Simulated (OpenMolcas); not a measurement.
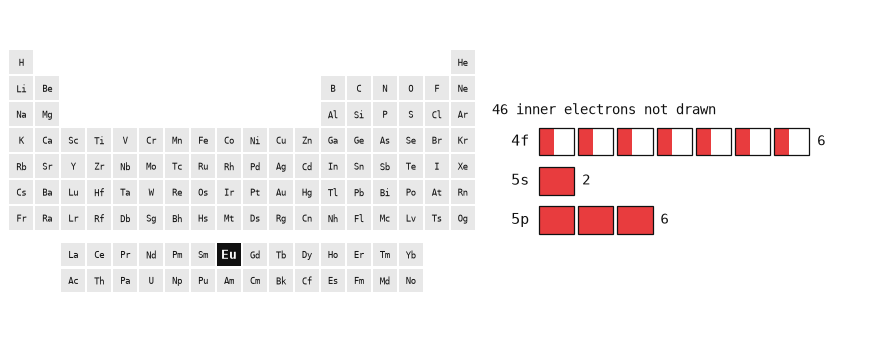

Left, the place of europium in the periodic table; right, the outer shells of the leading configuration of the lowest level: a box for each of the 2l + 1 orbitals, shaded by the share of the shell that is filled, with the electron count at the right.

**Multiconfigurational calculation: Eu³⁺ (part 1 of 2)**

Eu³⁺, among 12 point charges of −1 e at 2.69 Å, cuboctahedron (Oh), whose field is part of the energies. Computed at this level: state-averaged CASSCF, active space 6 electrons in the shell 4f, basis ANO-RCC-VTZP, DKH2 scalar Hamiltonian, spin-orbit coupling by RASSI with atomic mean-field integrals (OpenMolcas).

**Input**
```
&GATEWAY
Coord
1

Eu 0.0 0.0 0.0
Basis=ANO-RCC-VTZP
Group=XYZ
NoMove
AngMom=0.0 0.0 0.0
AMFI
XField
6 Angstrom 0
1.902117 1.902117 0.000000 -1.000000
1.902117 -1.902117 0.000000 -1.000000
0.000000 1.902117 1.902117 -1.000000
0.000000 1.902117 -1.902117 -1.000000
1.902117 0.000000 1.902117 -1.000000
1.902117 0.000000 -1.902117 -1.000000
&SEWARD
&RASSCF
FileOrb=start.orb
Symmetry=1
Spin=7
nActEl=6 0 0
Inactive=15 12
Ras2=0 7
CIRoot=7 7 1
SDav=7
CIMx=300
Iter=120 100
PrWF=0.3
OrbListing=Nothing
MaxOrb=0
>>> COPY $Project.JobIph JOB001
&RASSCF
FileOrb=start.orb
Symmetry=1
Spin=5
nActEl=6 0 0
Inactive=15 12
Ras2=0 7
CIRoot=140 140 1
SDav=140
CIMx=300
Iter=120 100
PrWF=0.3
OrbListing=Nothing
MaxOrb=0
CIOnly
>>> COPY $Project.JobIph JOB002
&RASSCF
FileOrb=start.orb
Symmetry=1
Spin=3
nActEl=6 0 0
Inactive=15 12
Ras2=0 7
CIRoot=162 162 1
SDav=588
CIMx=300
Iter=120 100
PrWF=0.3
OrbListing=Nothing
MaxOrb=0
CIOnly
>>> COPY $Project.JobIph JOB003
&RASSI
NrOfJobIphs=3 7 77 3
1 2 3 4 5 6 7
1 2 3 4 5 6 7 8 9 10 11 12 13 14 15 16 17 18 19 20 21 22 23 24 25 26 27
28 29 30 31 32 33 34 35 36 37 38 39 40 41 42 43 44 45 46 47 48 49 50 51
52 53 54 55 56 57 58 59 60 61 62 63 64 65 66 67 68 69 70 71 72 73 74 75
76 77
1 2 3
IphNames
JOB001
JOB002
JOB003
EJob
SpinOrbit
DIPRint=1.0
SOCoupling=1000.0
Subsets=2
Property=9
'ANGMOM' 1 'ANGMOM' 2 'ANGMOM' 3 'MLTPL  1' 1 'MLTPL  1' 2 'MLTPL  1' 3
'AMFI' 1 'AMFI' 2 'AMFI' 3
SOProperty=3
'ANGMOM' 1 'ANGMOM' 2 'ANGMOM' 3
```

The file start.orb holds starting orbitals from an earlier step. A driver script formed the levels outside the program, from RASSI's spin-orbit matrix and the active-space energies, averaged over the components of each term or state.

Hardware: 1 thread of Arm Neoverse V1, 112 GiB of memory available, shared host.

Launched with:
```bash
OMP_NUM_THREADS=1 MOLCAS_MEM=2252 MOLCAS_PROJECT=a pymolcas a.inp > a.log  # once for each step of the input, in one work folder
```

**Log (extracts)**
```
--- SEWARD ---
Basis set label: EU.ANO-RCC...8S7P5D3F2G1H.

      Electronic valence basis set:
      ------------------
      Associated Effective Charge  63.000000 au
      Associated Actual Charge     63.000000 au
      Nuclear Model: Point charge

      Shell  nPrim  nBasis  Cartesian Spherical Contaminant
         s      25       8        X
         p      22       7        X
         d      15       5                 X
         f      11       3                 X
         g       4       2                 X
         h       2       1                 X
                  Relativistic Douglas-Kroll-Hess integrals:
                    - DKH order of Hamiltonian: 2
                    - DKH order of Properties : 0
                  Atomic mean-field integrals
--- RASSCF ---
Wave function specifications:
      -----------------------------

      Number of closed shell electrons          54
      Number of electrons in active shells       6
      Max number of holes in RAS1 space          0
      Max nr of electrons in RAS3 space          0
      Number of inactive orbitals               27
      Number of active orbitals                  7
      Number of secondary orbitals              70
      Spin quantum number                      3.0
      State symmetry                             1
Orbital specifications:
      -----------------------

      Symmetry species                           1   2
                                                ag  au
      Frozen orbitals                            0   0
      Inactive orbitals                         15  12
      Active orbitals                            0   7
      RAS1 orbitals                              0   0
      RAS2 orbitals                              0   7
      RAS3 orbitals                              0   0
      Secondary orbitals                        36  34
      Deleted orbitals                           0   0
      Number of basis functions                 51  53
      Number of CSFs                             7
      Number of root(s) required                 7
      Iter CI   SX   CI       RASSCF       Energy    max ROT     max BLB   max BLB  Level Ln srch  Step   QN
          iter iter root      energy       change     param      element    value   shift minimum  type update
 Nr of preliminary CI iterations:   1
      Total energies have been shifted. Add               -10000.00 au
        1   1   12    0  -840.44960163    0.00E+00  -8.56E-02   10  23 2 -2.97E-01*  0.00   0.00    SX    NO
        2   1   14    0  -840.54436154   -9.48E-02* -7.45E-02   15  18 1  1.78E-01*  0.29   0.00    SX    NO
        3   1   13    0  -840.57662147   -3.23E-02*  6.19E-02    8  24 2  1.32E-01*  0.00   0.00    SX    NO
        4   1   14    0  -840.58531748   -8.70E-03*  5.61E-02   15  18 1  1.12E-01*  0.22   0.00    SX    NO
        5   1   14    0  -840.59548034   -1.02E-02*  2.20E-02   15  18 1 -8.99E-02*  0.00   0.55    LS   YES
        6   1   13    0  -840.61553023   -2.00E-02* -3.42E-03    8  24 2  1.25E-02*  0.07   1.14    QN   YES
        7   1   10    0  -840.61582595   -2.96E-04*  8.60E-04   10  24 1  3.42E-04*  0.08   1.00    QN   YES
        8   1    8    0  -840.61582624   -2.95E-07* -9.61E-04   16  22 2  2.96E-04*  0.08   0.55    SX   YES
        9   1    8    0  -840.61582614    9.93E-08* -7.54E-04   16  22 2 -3.34E-04*  0.08   0.48    SX   YES
       10   1    7    0  -840.61582671   -5.65E-07* -2.46E-04   16  22 2  1.62E-04*  0.08   0.68    QN   YES
       11   1    5    0  -840.61582688   -1.70E-07*  5.70E-06   16  39 2  6.60E-06   0.08   1.00    QN   YES
       12   1    5    0  -840.61582688   -1.18E-10  -1.82E-06   16  39 2 -3.10E-06   0.08   0.67    QN   YES
      Convergence after 12 iterations
       13   1    5    0  -840.61582688   -6.18E-11  -1.82E-06   16  28 2 -2.82E-08   0.08   0.67    QN   YES
      Natural orbitals and occupation numbers for root  1
      sym 2:   1.000000  -0.000000   1.000000   1.000000   1.000000   1.000000   1.000000
      Natural orbitals and occupation numbers for root  2
      sym 2:   1.000000   1.000000   1.000000   1.000000   1.000000   0.000000   1.000000
      Natural orbitals and occupation numbers for root  3
      sym 2:   1.000000   1.000000  -0.000000   1.000000   1.000000   1.000000   1.000000
::    RASSCF root number  1 Total energy: -10840.61601178
::    RASSCF root number  2 Total energy: -10840.61599378
::    RASSCF root number  3 Total energy: -10840.61599378
::    RASSCF root number  4 Total energy: -10840.61599378
::    RASSCF root number  5 Total energy: -10840.61559834
::    RASSCF root number  6 Total energy: -10840.61559834
::    RASSCF root number  7 Total energy: -10840.61559834
--- RASSCF ---
Wave function specifications:
      -----------------------------

      Number of closed shell electrons          54
      Number of electrons in active shells       6
      Max number of holes in RAS1 space          0
      Max nr of electrons in RAS3 space          0
      Number of inactive orbitals               27
      Number of active orbitals                  7
      Number of secondary orbitals              70
      Spin quantum number                      2.0
      State symmetry                             1
Orbital specifications:
      -----------------------

      Symmetry species                           1   2
                                                ag  au
      Frozen orbitals                            0   0
      Inactive orbitals                         15  12
      Active orbitals                            0   7
      RAS1 orbitals                              0   0
      RAS2 orbitals                              0   7
      RAS3 orbitals                              0   0
      Secondary orbitals                        36  34
      Deleted orbitals                           0   0
      Number of basis functions                 51  53
      Number of CSFs                           140
      Number of root(s) required               140
      Iter CI   SX   CI       RASSCF       Energy    max ROT     max BLB   max BLB  Level Ln srch  Step   QN
          iter iter root      energy       change     param      element    value   shift minimum  type update
 Nr of preliminary CI iterations:   1
        1   1    0    0-10840.39281787    0.00E+00   0.00E+00   16  32 2 -1.78E-02*  0.00   0.00    SX    NO
      Natural orbitals and occupation numbers for root  1
      sym 2:   0.945342   0.838511   0.821948   0.946280   0.799447   0.791723   0.856748
      Natural orbitals and occupation numbers for root  2
      sym 2:   0.861498   0.784752   0.821948   0.933730   0.883429   0.780301   0.934342
      Natural orbitals and occupation numbers for root  3
      sym 2:   0.779923   0.906658   0.908585   0.926503   0.884757   0.814198   0.779375
::    RASSCF root number  1 Total energy: -10840.50543904
::    RASSCF root number  2 Total energy: -10840.50543904
::    RASSCF root number  3 Total energy: -10840.50537127
::    RASSCF root number  4 Total energy: -10840.50537127
::    RASSCF root number  5 Total energy: -10840.50537127
::    RASSCF root number  6 Total energy: -10840.48973156
::    RASSCF root number  7 Total energy: -10840.48969866
::    RASSCF root number  8 Total energy: -10840.48969866
::    RASSCF root number  9 Total energy: -10840.48969866
::    RASSCF root number 10 Total energy: -10840.48967516
::    RASSCF root number 11 Total energy: -10840.48967516
::    RASSCF root number 12 Total energy: -10840.48954781
::    RASSCF root number 13 Total energy: -10840.48954781
::    RASSCF root number 14 Total energy: -10840.48954781
::    RASSCF root number 15 Total energy: -10840.48934455
::    RASSCF root number 16 Total energy: -10840.48934455
::    RASSCF root number 17 Total energy: -10840.48934455
::    RASSCF root number 18 Total energy: -10840.48929408
::    RASSCF root number 19 Total energy: -10840.48929408
::    RASSCF root number 20 Total energy: -10840.48926538
::    RASSCF root number 21 Total energy: -10840.48926538
::    RASSCF root number 22 Total energy: -10840.48926538
::    RASSCF root number 23 Total energy: -10840.48381425
::    RASSCF root number 24 Total energy: -10840.48381425
::    RASSCF root number 25 Total energy: -10840.48381425
::    RASSCF root number 26 Total energy: -10840.48365080
::    RASSCF root number 27 Total energy: -10840.48363874
::    RASSCF root number 28 Total energy: -10840.48363874
::    RASSCF root number 29 Total energy: -10840.48363874
::    RASSCF root number 30 Total energy: -10840.48362884
--- RASSCF ---
Wave function specifications:
      -----------------------------

      Number of closed shell electrons          54
      Number of electrons in active shells       6
      Max number of holes in RAS1 space          0
      Max nr of electrons in RAS3 space          0
      Number of inactive orbitals               27
      Number of active orbitals                  7
      Number of secondary orbitals              70
      Spin quantum number                      1.0
      State symmetry                             1
Orbital specifications:
      -----------------------

      Symmetry species                           1   2
                                                ag  au
      Frozen orbitals                            0   0
      Inactive orbitals                         15  12
      Active orbitals                            0   7
      RAS1 orbitals                              0   0
      RAS2 orbitals                              0   7
      RAS3 orbitals                              0   0
      Secondary orbitals                        36  34
      Deleted orbitals                           0   0
      Number of basis functions                 51  53
      Number of CSFs                           588
      Number of root(s) required               162
      Iter CI   SX   CI       RASSCF       Energy    max ROT     max BLB   max BLB  Level Ln srch  Step   QN
          iter iter root      energy       change     param      element    value   shift minimum  type update
 Nr of preliminary CI iterations:   1
        1   1    0    0-10840.38528582    0.00E+00   0.00E+00   16  32 2 -1.91E-02*  0.00   0.00    SX    NO
      Natural orbitals and occupation numbers for root  1
      sym 2:   0.872857   0.842454   0.849696   0.863484   0.865453   0.839451   0.866606
      Natural orbitals and occupation numbers for root  2
      sym 2:   0.849582   0.872731   0.839859   0.865676   0.867047   0.842094   0.863011
      Natural orbitals and occupation numbers for root  3
      sym 2:   0.839924   0.872387   0.848011   0.867634   0.862359   0.843160   0.866526
::    RASSCF root number  1 Total energy: -10840.41212720
::    RASSCF root number  2 Total energy: -10840.41212720
::    RASSCF root number  3 Total energy: -10840.41212720
::    RASSCF root number  4 Total energy: -10840.40678314
::    RASSCF root number  5 Total energy: -10840.40678314
::    RASSCF root number  6 Total energy: -10840.40678314
::    RASSCF root number  7 Total energy: -10840.40678271
::    RASSCF root number  8 Total energy: -10840.40678271
::    RASSCF root number  9 Total energy: -10840.40678271
::    RASSCF root number 10 Total energy: -10840.40677587
::    RASSCF root number 11 Total energy: -10840.40677587
::    RASSCF root number 12 Total energy: -10840.40665037
::    RASSCF root number 13 Total energy: -10840.40665037
::    RASSCF root number 14 Total energy: -10840.40665037
::    RASSCF root number 15 Total energy: -10840.40658881
::    RASSCF root number 16 Total energy: -10840.40658881
::    RASSCF root number 17 Total energy: -10840.40658881
::    RASSCF root number 18 Total energy: -10840.40656209
::    RASSCF root number 19 Total energy: -10840.40656209
::    RASSCF root number 20 Total energy: -10840.40654567
::    RASSCF root number 21 Total energy: -10840.40654567
::    RASSCF root number 22 Total energy: -10840.40654567
::    RASSCF root number 23 Total energy: -10840.40653334
::    RASSCF root number 24 Total energy: -10840.40653334
::    RASSCF root number 25 Total energy: -10840.40653334
::    RASSCF root number 26 Total energy: -10840.40651671
::    RASSCF root number 27 Total energy: -10840.40245702
::    RASSCF root number 28 Total energy: -10840.40245702
::    RASSCF root number 29 Total energy: -10840.40245702
::    RASSCF root number 30 Total energy: -10840.40244830
```

(Continued in part 2.) Outcome of the run: converged.

Run time: the OpenMolcas run behind this took 73 s on one thread of Arm Neoverse V1. The machine was shared with other jobs.
